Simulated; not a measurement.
# BI₃: crystal structure

BI₃, hexagonal, space group P6₃/m (No. 176), a = 7.044 Å and c = 7.216 Å. Cell and atoms were relaxed with PBEsol.

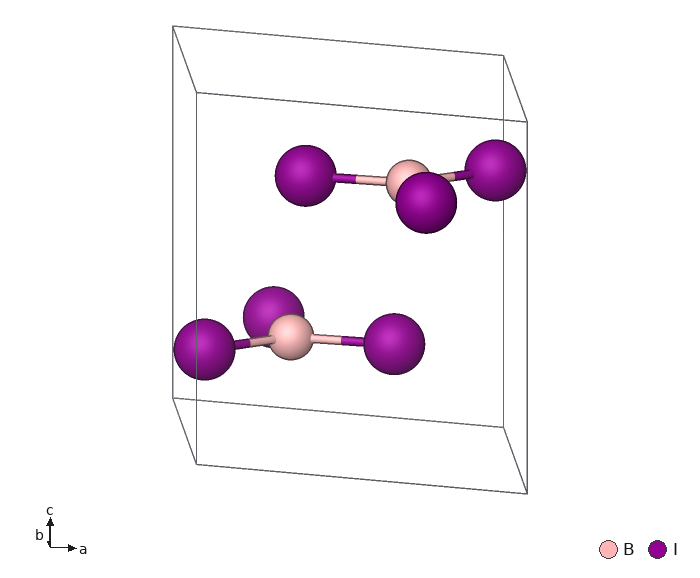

Thin lines mark the conventional cell.

Around each B lie three I, in a flat triangle, 2.12 Å away. Each I is bound to one B. The bonds drawn end within small groups of atoms, which aren't bound to one another.

With 2 formula units in a cell of 310.1 Å³ the density is 4.19 g/cm³. The structure is taken as given: this run doesn't tell whether it is the form that the compound takes at room conditions.

Cost of the run (cell relaxation, PBEsol, BI3, 8 atoms, k-mesh 5×5×4, cutoff 420 eV): 3.7 min of wall time on 1 thread of Arm Neoverse N1, shared host.
